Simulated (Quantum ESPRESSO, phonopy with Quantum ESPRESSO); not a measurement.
# LiBr (Fm-3m): phonons against volume, part 5 of 8

Wanted: mode Grüneisen parameters of LiBr and a free-energy fit over volumes.

What experiment has found for this phase:
- volume expansion coefficient 149.4 1e-6/K and heat capacity C_P per formula unit 48.9 J/mol/K near room temperature (given in “High-Throughput Prediction of Finite-Temperature Properties using the Quasi-Harmonic Approximation”, 2016, arXiv:1603.06924)
- volume expansion coefficient 146.7 1e-6/K near room temperature (given in “Descriptors for thermal expansion in solids”, 2017, arXiv:1701.03966)

Quantum ESPRESSO 7.5; DFT LDA, scalar-relativistic, plane waves, PseudoDojo norm-conserving pseudopotentials.

So far. Step 4 (Self-consistent run): On a basis chosen for the relaxed cell the pressure is -0.01 GPa, small enough for phonons. Step 5 (Zone-centre response): The Born charges sum to zero within 0.0021 e; the rest is removed before use. Acoustic frequencies in this log differ from zero by the error of the sum rule, which ph.x does not impose.

## (6) Forces on a displaced cell

System of this step: LiBr. The structure is orthorhombic, space group Imm2 (No. 44). Conventional cell: a = 7.509 Å, b = 10.619 Å, c = 7.509 Å, α = 90.00°, β = 90.00°, γ = 90.00°. Nearest to Li lie 6 Br at 2.64 to 2.67 Å. Li has 6 Br at 2.65 Å nearest. Nearest to Li lie 6 Br at 2.65 Å. Nearest to Br lie 6 Li at 2.65 Å. Farther neighbours and most contacts between anions are not listed.

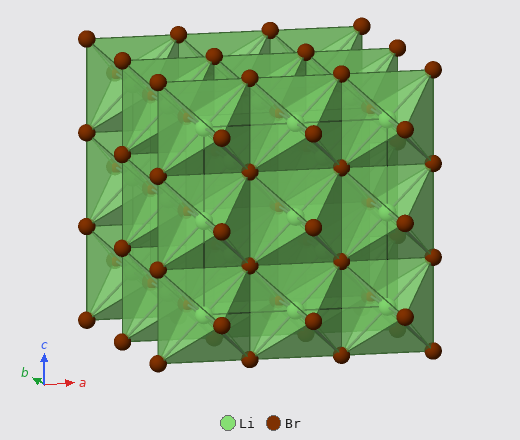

The cell of this step (lithium green, bromine brown). Some periodic images of atoms are drawn too.

The input, disp-00001.in:

```
 &control
    calculation='scf',
    prefix='x',
    outdir='./tmp',
    pseudo_dir='./pseudo',
    tprnfor=.true.,
    disk_io='none',
 /
 &system
    ibrav=0,
    nat=16,
    ntyp=2,
    ecutwfc=74.0,
    occupations='fixed',
    nbnd=42,
 /
 &electrons
    conv_thr=1.0d-11,
    mixing_beta=0.7,
    electron_maxstep=100,
 /
ATOMIC_SPECIES
 Li      6.9400  Li.upf
 Br     79.9040  Br.upf
CELL_PARAMETERS angstrom
     0.000000000    5.309508976    5.309508976
     5.309508976    0.000000000    5.309508976
     5.309508976    5.309508976    0.000000000
ATOMIC_POSITIONS crystal
 Li     0.002663549   0.000000000   0.000000000
 Li     0.500000000   0.000000000   0.000000000
 Li     0.000000000   0.500000000   0.000000000
 Li     0.500000000   0.500000000   0.000000000
 Li     0.000000000   0.000000000   0.500000000
 Li     0.500000000   0.000000000   0.500000000
 Li     0.000000000   0.500000000   0.500000000
 Li     0.500000000   0.500000000   0.500000000
 Br     0.250000000   0.250000000   0.250000000
 Br     0.750000000   0.250000000   0.250000000
 Br     0.250000000   0.750000000   0.250000000
 Br     0.750000000   0.750000000   0.250000000
 Br     0.250000000   0.250000000   0.750000000
 Br     0.750000000   0.250000000   0.750000000
 Br     0.250000000   0.750000000   0.750000000
 Br     0.750000000   0.750000000   0.750000000
K_POINTS automatic
 3 3 3 0 0 0
```

Command:

```bash
$ OMP_NUM_THREADS=1 mpirun -n 4 pw.x -nk 4 -in disp-00001.in > disp-00001.out
```

What it wrote:

```text
[banner, memory and clock lines left out]
Program PWSCF v.7.5

     Message from routine setup:
     using ibrav=0 with symmetry is DISCOURAGED, use correct ibrav instead

     G-vector sticks info

     bravais-lattice index     =            0
     lattice parameter (alat)  =      14.1895  a.u.
     unit-cell volume          =    2020.1782 (a.u.)^3
     number of atoms/cell      =           16
     number of atomic types    =            2
     number of electrons       =        80.00
     number of Kohn-Sham states=           42
     kinetic-energy cutoff     =      74.0000  Ry
     charge density cutoff     =     296.0000  Ry
     scf convergence threshold =      1.0E-11
     mixing beta               =       0.7000
     number of iterations used =            8  plain     mixing
     Exchange-correlation= SLA  PW   NOGX NOGC
                           (   1   4   0   0   0   0   0)

     celldm(1)=  14.189537  celldm(2)=   0.000000  celldm(3)=   0.000000
     celldm(4)=   0.000000  celldm(5)=   0.000000  celldm(6)=   0.000000

     crystal axes: (cart. coord. in units of alat)
               a(1) = (   0.000000   0.707107   0.707107 )
               a(2) = (   0.707107   0.000000   0.707107 )
               a(3) = (   0.707107   0.707107   0.000000 )

     reciprocal axes: (cart. coord. in units 2 pi/alat)
               b(1) = ( -0.707107  0.707107  0.707107 )
               b(2) = (  0.707107 -0.707107  0.707107 )
               b(3) = (  0.707107  0.707107 -0.707107 )

     PseudoPot. # 1 for Li read from file:
     ./pseudo/Li.upf
     Pseudo is Norm-conserving, Zval =  3.0
     Using radial grid of 1944 points,  4 beta functions with:
                l(1) =   0
                l(2) =   0
                l(3) =   1
                l(4) =   1

     PseudoPot. # 2 for Br read from file:
     ./pseudo/Br.upf
     Pseudo is Norm-conserving + core correction, Zval =  7.0
     Using radial grid of 1084 points,  6 beta functions with:
                l(1) =   0
                l(2) =   0
                l(3) =   1
                l(4) =   1
                l(5) =   2
                l(6) =   2

     atomic species   valence    mass     pseudopotential
     Li                3.00     6.94000     Li( 1.00)
     Br                7.00    79.90400     Br( 1.00)

      4 Sym. Ops. (no inversion) found

   Cartesian axes

     site n.     atom                  positions (alat units)
         1        Li     tau(   1) = (   0.0000000   0.0018834   0.0018834  )
         2        Li     tau(   2) = (   0.0000000   0.3535534   0.3535534  )
         3        Li     tau(   3) = (   0.3535534   0.0000000   0.3535534  )
         4        Li     tau(   4) = (   0.3535534   0.3535534   0.7071068  )
         5        Li     tau(   5) = (   0.3535534   0.3535534   0.0000000  )
         6        Li     tau(   6) = (   0.3535534   0.7071068   0.3535534  )
         7        Li     tau(   7) = (   0.7071068   0.3535534   0.3535534  )
         8        Li     tau(   8) = (   0.7071068   0.7071068   0.7071068  )
         9        Br     tau(   9) = (   0.3535534   0.3535534   0.3535534  )
        10        Br     tau(  10) = (   0.3535534   0.7071068   0.7071068  )
        11        Br     tau(  11) = (   0.7071068   0.3535534   0.7071068  )
        12        Br     tau(  12) = (   0.7071068   0.7071068   1.0606602  )
        13        Br     tau(  13) = (   0.7071068   0.7071068   0.3535534  )
        14        Br     tau(  14) = (   0.7071068   1.0606602   0.7071068  )
        15        Br     tau(  15) = (   1.0606602   0.7071068   0.7071068  )
        16        Br     tau(  16) = (   1.0606602   1.0606602   1.0606602  )

     number of k points=     8
                       cart. coord. in units 2pi/alat
        k(    1) = (   0.0000000   0.0000000   0.0000000), wk =   0.0740741
        k(    2) = (   0.2357023   0.2357023  -0.2357023), wk =   0.2962963
        k(    3) = (   0.4714045   0.0000000  -0.0000000), wk =   0.1481481
        k(    4) = (  -0.0000000  -0.4714045   0.4714045), wk =   0.1481481
        k(    5) = (   0.2357023   0.2357023   0.2357023), wk =   0.2962963
        k(    6) = (  -0.0000000   0.4714045   0.0000000), wk =   0.2962963
        k(    7) = (  -0.4714045  -0.0000000  -0.4714045), wk =   0.5925926
        k(    8) = (   0.0000000   0.4714045   0.4714045), wk =   0.1481481

     Dense  grid:   173631 G-vectors     FFT dimensions: (  80,  80,  80)

     Initial potential from superposition of free atoms

     starting charge      79.9626, renormalised to      80.0000
     Starting wfcs are   48 randomized atomic wfcs

     per-process dynamical memory:   191.8 Mb

     Self-consistent Calculation

     iteration #  1     ecut=    74.00 Ry     beta= 0.70
     Davidson diagonalization with overlap
     ethr =  1.00E-02,  avg # of iterations =  4.6

     Threshold (ethr) on eigenvalues was too large:
     Diagonalizing with lowered threshold

     Davidson diagonalization with overlap
     ethr =  1.12E-04,  avg # of iterations =  3.8

     total energy              =    -368.23926359 Ry
     estimated scf accuracy    <       0.06799607 Ry

     iteration #  2     ecut=    74.00 Ry     beta= 0.70
     Davidson diagonalization with overlap
     ethr =  8.50E-05,  avg # of iterations =  2.0

     total energy              =    -368.25425014 Ry
     estimated scf accuracy    <       0.00651190 Ry

     iteration #  3     ecut=    74.00 Ry     beta= 0.70
     Davidson diagonalization with overlap
     ethr =  8.14E-06,  avg # of iterations =  4.1

     total energy              =    -368.25529005 Ry
     estimated scf accuracy    <       0.00026386 Ry

     iteration #  4     ecut=    74.00 Ry     beta= 0.70
     Davidson diagonalization with overlap
     ethr =  3.30E-07,  avg # of iterations =  4.4

     total energy              =    -368.25531459 Ry
     estimated scf accuracy    <       0.00002711 Ry

     iteration #  5     ecut=    74.00 Ry     beta= 0.70
     Davidson diagonalization with overlap
     ethr =  3.39E-08,  avg # of iterations =  2.8

     total energy              =    -368.25532016 Ry
     estimated scf accuracy    <       0.00000033 Ry

     iteration #  6     ecut=    74.00 Ry     beta= 0.70
     Davidson diagonalization with overlap
     ethr =  4.13E-10,  avg # of iterations =  4.4

     total energy              =    -368.25532025 Ry
     estimated scf accuracy    <       0.00000031 Ry

     iteration #  7     ecut=    74.00 Ry     beta= 0.70
     Davidson diagonalization with overlap
     ethr =  3.86E-10,  avg # of iterations =  2.0

     total energy              =    -368.25532029 Ry
     estimated scf accuracy    <          7.9E-09 Ry

     iteration #  8     ecut=    74.00 Ry     beta= 0.70
     Davidson diagonalization with overlap
     ethr =  9.84E-12,  avg # of iterations =  3.0

     total energy              =    -368.25532030 Ry
     estimated scf accuracy    <          2.3E-09 Ry

     iteration #  9     ecut=    74.00 Ry     beta= 0.70
     Davidson diagonalization with overlap
     ethr =  2.84E-12,  avg # of iterations =  2.0

     total energy              =    -368.25532030 Ry
     estimated scf accuracy    <          9.9E-11 Ry

     iteration # 10     ecut=    74.00 Ry     beta= 0.70
     Davidson diagonalization with overlap
     ethr =  1.24E-13,  avg # of iterations =  2.0

     End of self-consistent calculation

          k = 0.0000 0.0000 0.0000 ( 21595 PWs)   bands (ev):

   -40.4369 -40.4347 -40.4347 -40.4347 -40.4346 -40.4340 -40.4340 -40.4339
   -11.1409 -10.5304 -10.5300 -10.5298 -10.5298 -10.2679 -10.2676 -10.2673
    -0.7232  -0.7224  -0.7218  -0.6574  -0.6574  -0.6568  -0.6560   1.3597
     1.3598   1.3598   1.3599   1.3600   1.3600   2.4349   2.4352   2.4353
     2.4354   2.4354   2.4354   2.4354   2.4354   2.7490   2.7490   2.7493
     7.9002   8.1585

          k = 0.2357 0.2357-0.2357 ( 21665 PWs)   bands (ev):

   -40.4363 -40.4352 -40.4345 -40.4345 -40.4345 -40.4342 -40.4342 -40.4341
   -11.0023 -10.6984 -10.4691 -10.4690 -10.4685 -10.3378 -10.3372 -10.3370
    -0.4230  -0.4223  -0.4214  -0.3866  -0.3856  -0.3846   0.0194   1.0430
     1.0432   1.0434   1.5872   1.5873   1.5876   1.5959   1.5982   1.5984
     1.6360   2.1171   2.1172   2.1173   2.5059   2.5059   2.6621   2.6622
     8.4924   8.6641

          k = 0.4714 0.0000-0.0000 ( 21696 PWs)   bands (ev):

   -40.4362 -40.4347 -40.4347 -40.4347 -40.4347 -40.4346 -40.4340 -40.4340
   -10.9535 -10.5344 -10.5291 -10.5285 -10.5284 -10.5156 -10.2741 -10.2735
    -0.3199  -0.3191  -0.1781  -0.1775  -0.1772  -0.1768   0.0607   0.6837
     0.6837   1.3727   1.3745   1.4146   1.4160   1.4174   1.4178   1.6592
     1.6595   1.7295   2.3435   2.3458   2.4060   2.4067   2.4070   2.4093
     9.2555   9.3560

          k =-0.0000-0.4714 0.4714 ( 21734 PWs)   bands (ev):

   -40.4356 -40.4352 -40.4352 -40.4345 -40.4345 -40.4342 -40.4342 -40.4341
[...]
9.4246   9.8102

          k = 0.2357 0.2357 0.2357 ( 21665 PWs)   bands (ev):

[...]
8.4924   8.6643

          k =-0.0000 0.4714 0.0000 ( 21696 PWs)   bands (ev):

[...]
9.3558   9.5465

          k =-0.4714-0.0000-0.4714 ( 21734 PWs)   bands (ev):

[...]
-0.1468  -0.1466   0.0135   0.0141   0.0700   0.2310   0.4504   0.4506
     0.5905   0.5908   0.8535   1.0270   1.0283   1.7333   1.7338   1.8427
     1.9226   1.9397   1.9399   2.0446   2.0450   2.0880   2.0894   2.6946
     9.4245   9.8093

          k = 0.0000 0.4714 0.4714 ( 21734 PWs)   bands (ev):

   -40.4356 -40.4352 -40.4352 -40.4345 -40.4345 -40.4342 -40.4342 -40.4341
   -10.8041 -10.6959 -10.6954 -10.4674 -10.4661 -10.3426 -10.3424 -10.3414
    -0.1476  -0.1465   0.0136   0.0147   0.0699   0.2312   0.4506   0.4506
     0.5906   0.5907   0.8533   1.0275   1.0277   1.7337   1.7338   1.8423
     1.9220   1.9401   1.9402   2.0445   2.0446   2.0886   2.0891   2.6947
     9.4244   9.8100

     highest occupied, lowest unoccupied level (ev):     2.7493    7.9002

!    total energy              =    -368.25532030 Ry
     estimated scf accuracy    <          3.4E-12 Ry

     The total energy is the sum of the following terms:
     one-electron contribution =     -58.79226051 Ry
     hartree contribution      =      48.05268439 Ry
     xc contribution           =    -108.99678685 Ry
     ewald contribution        =    -248.51895733 Ry

     convergence has been achieved in  10 iterations

     Forces acting on atoms (cartesian axes, Ry/au):

     atom    1 type  1   force =    -0.00000000   -0.00082530   -0.00082530
     atom    2 type  1   force =    -0.00000000    0.00023908    0.00023908
     atom    3 type  1   force =     0.00021962   -0.00000628    0.00001945
     atom    4 type  1   force =    -0.00021962    0.00001945   -0.00000628
     atom    5 type  1   force =     0.00021962    0.00001945   -0.00000628
     atom    6 type  1   force =    -0.00021962   -0.00000628    0.00001945
     atom    7 type  1   force =     0.00000000   -0.00020017   -0.00020017
     atom    8 type  1   force =     0.00000000    0.00026279    0.00026279
     atom    9 type  2   force =     0.00000001   -0.00000034   -0.00000034
     atom   10 type  2   force =    -0.00000262    0.00000729    0.00000729
     atom   11 type  2   force =     0.00000000    0.00024834    0.00000636
     atom   12 type  2   force =    -0.00000000    0.00000805    0.00022060
     atom   13 type  2   force =    -0.00000000    0.00000636    0.00024834
     atom   14 type  2   force =    -0.00000000    0.00022060    0.00000805
     atom   15 type  2   force =     0.00000262    0.00000729    0.00000729
     atom   16 type  2   force =    -0.00000001   -0.00000034   -0.00000034

     Total force =     0.001453     Total SCF correction =     0.000002
     Message from routine punch:
     Nothing written, as per user request (disk_io='none')
```

It took 62 s on 4 MPI ranks of Arm Neoverse V1, shared host; 4.1 min of CPU time.

Numbers from this step:

```
gap on the k-mesh : 5.151 eV
```

At this level the gap is 5.15 eV on the k-mesh of the self-consistent run, which can miss the band edges.

## (7) A displaced supercell

One atom (for the harmonic constants) or a pair of atoms (for the cubic ones) is moved by a few hundredths of an ångström; the forces on all atoms give a column of force constants. The threshold is tight because the forces are small.

disp-00002.in, as its differences from disp-00001.in of step 6:

```diff
@@ -29,3 +29,3 @@
 ATOMIC_POSITIONS crystal
- Li     0.002663549   0.000000000   0.000000000
+ Li     0.000000000   0.000000000   0.000000000
  Li     0.500000000   0.000000000   0.000000000
@@ -37,3 +37,3 @@
  Li     0.500000000   0.500000000   0.500000000
- Br     0.250000000   0.250000000   0.250000000
+ Br     0.252663549   0.250000000   0.250000000
  Br     0.750000000   0.250000000   0.250000000
```

Command:

```bash
$ OMP_NUM_THREADS=1 mpirun -n 4 pw.x -nk 4 -in disp-00002.in > disp-00002.out
```

What it wrote:

```text
[banner, memory and clock lines left out]
Program PWSCF v.7.5

     Message from routine setup:
     using ibrav=0 with symmetry is DISCOURAGED, use correct ibrav instead

     G-vector sticks info

     bravais-lattice index     =            0
     lattice parameter (alat)  =      14.1895  a.u.
     unit-cell volume          =    2020.1782 (a.u.)^3
     number of atoms/cell      =           16
     number of atomic types    =            2
     number of electrons       =        80.00
[...]
atom    1 type  1   force =     0.00000099   -0.00000036   -0.00000036
     atom    2 type  1   force =     0.00000144    0.00000730    0.00000730
     atom    3 type  1   force =    -0.00000000    0.00021961    0.00000756
[...]
atom   15 type  2   force =    -0.00000000   -0.00004785   -0.00004785
     atom   16 type  2   force =     0.00000000    0.00003366    0.00003366

     Total force =     0.002472     Total SCF correction =     0.000001
     Message from routine punch:
     Nothing written, as per user request (disk_io='none')
[key lines of the parts left out:]
!    total energy              =    -368.25530170 Ry
convergence has been achieved in  11 iterations
```

Run time: 66 s. Hardware: 4 MPI ranks.

## (8) Lattice dynamics at this volume, V/V0 1

This step: DFT LDA, scalar-relativistic, plane waves, PseudoDojo norm-conserving pseudopotentials (phonopy with Quantum ESPRESSO 4.10.0 / 7.5).

It took 66 s on 8 threads; 8.5 min of CPU time.

This step gave:

| Property | Result |
| --- | --- |
| point group | m-3m |
| highest frequency | 374.3 cm⁻¹ |
| Debye temperature from the second moment | 351 K |
| lowest frequency on the path | 0 cm⁻¹ |
| zero-point energy | 0.06226 eV/cell |
| Γ frequencies | 0, 0, 0, 196.2, 196.2, 196.2 cm⁻¹ (negative: imaginary) |

Phonopy, LO-TO term from ph.x's tensors. Phonon branches along the path, in cm⁻¹:

```
    point  branch 1  branch 2  branch 3  branch 4  branch 5  branch 6
        Γ         0         0         0       196       196       347
        X        78        78       115       205       205       222
        U        78       105       106       200       236       258
jump to K        78       105       106       200       236       258
        Γ         0         0         0       196       196       347
        L        77        77       131       215       215       374
        W        96        99        99       230       232       232
        X        78        78       115       205       205       222
```

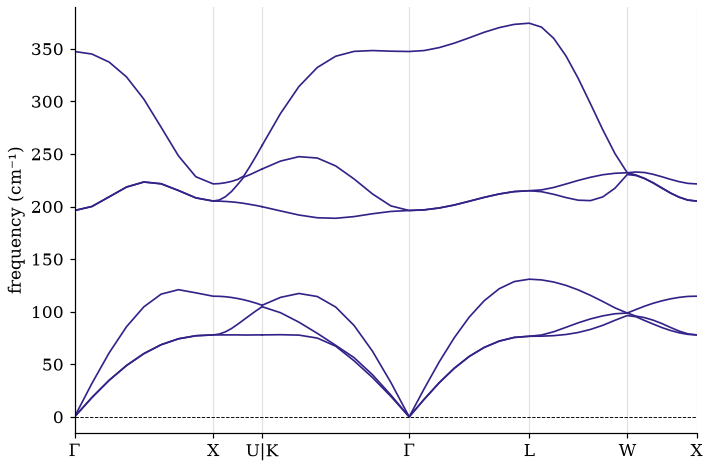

Phonon branches along the path.

Harmonic. Thermo, by row:

```csv
T (K),F_vib (meV/atom),S (J/mol-atom/K),C_V (J/mol-atom/K)
0,31.13,0,0
50,30.45,4.343,8.233
100,26.03,12.65,15.85
150,17.54,19.9,19.72
200,5.63,25.87,21.66
250,-9.1,30.83,22.72
300,-26.19,35.03,23.35
350,-45.31,38.66,23.75
400,-66.19,41.85,24.02
450,-88.63,44.7,24.2
500,-112.5,47.25,24.34
550,-137.6,49.58,24.44
600,-163.8,51.71,24.52
650,-191.1,53.67,24.58
700,-219.4,55.5,24.63
750,-248.6,57.2,24.67
800,-278.7,58.79,24.7
850,-309.5,60.29,24.73
900,-341.1,61.7,24.75
950,-373.5,63.04,24.77
1000,-406.5,64.31,24.79
```

The modes has structure finer than the step of the table below, so its rows give means over 20 cm⁻¹, whole bins alone (the curve runs from -10 to 395 cm⁻¹). Peaks (cm⁻¹: height): Br 79.2: 0.0870, 114.9: 0.0568; Li 206.7: 0.0589, 346.9: 0.0148.

Phonopy on the run's constants, 19x19x19 mesh, Gaussian sigma 2.9 cm⁻¹. Modes against wavenumber; means over each step; values in 1/cm⁻¹/cell:

```csv
wavenumber (cm⁻¹),Br,Li
0,3.5e-5,5.5e-7
20,9.2e-4,7.1e-5
40,0.00440,2.6e-4
60,0.0176,6.4e-4
80,0.0622,0.00185
100,0.0264,8.5e-4
120,0.0333,7.4e-4
140,6.7e-4,2.9e-6
160,0,0
180,1.8e-5,0.00144
200,0.00136,0.0401
220,0.00163,0.0401
240,7.8e-4,0.0189
260,6.9e-5,0.00492
280,4.4e-5,0.00571
300,4.7e-5,0.00698
320,8.4e-5,0.00834
340,2.7e-4,0.0117
360,1.3e-4,0.00680
380,1.8e-6,5.3e-4
```

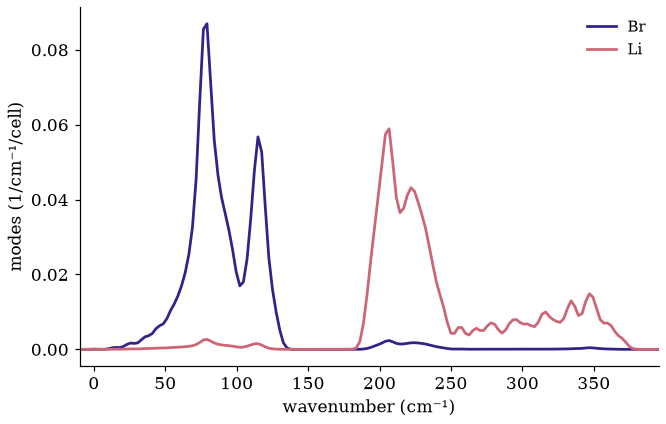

Modes, plotted against wavenumber.

No LO-TO term. The modes at Γ (shares of kinetic energy by element, %):

| mode | frequency (cm⁻¹) | symmetry | Li % | Br % |
| --- | --- | --- | --- | --- |
| 1 | 0.0 | T1u | 8 | 92 |
| 2 | 0.0 | T1u | 8 | 92 |
| 3 | 0.0 | T1u | 8 | 92 |
| 4 | 196.2 | T1u | 92 | 8 |
| 5 | 196.2 | T1u | 92 | 8 |
| 6 | 196.2 | T1u | 92 | 8 |

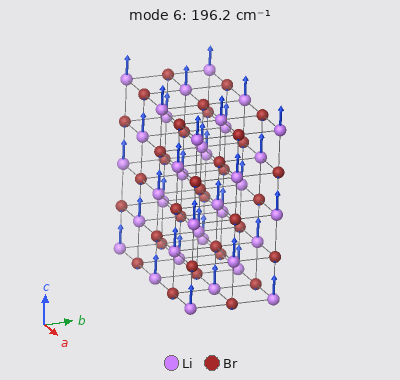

Displacement patterns of mode 6 at Γ; arrows are exaggerated. 2×1×2 conventional cells are drawn. Some periodic images of atoms are drawn too.

No mode is imaginary beyond numerical noise along the path.

The time given is that of the 2 pw.x runs on displaced cells behind this step.

[end of part 5 of 8]

[Logs are printed without paths, hosts, clocks, repeated set-up lines and the standing remarks that a program may print on its own settings, such as how far it seeks lower states.]

[Hosts, paths, dates, database ids (printed as entryN), source tags and the programs' standing remarks are cut or masked in the printed files.]

[A step with changed settings may run another functional than the one named; its input shows which.]

[Of the runs on displaced cells, only some may be shown.]
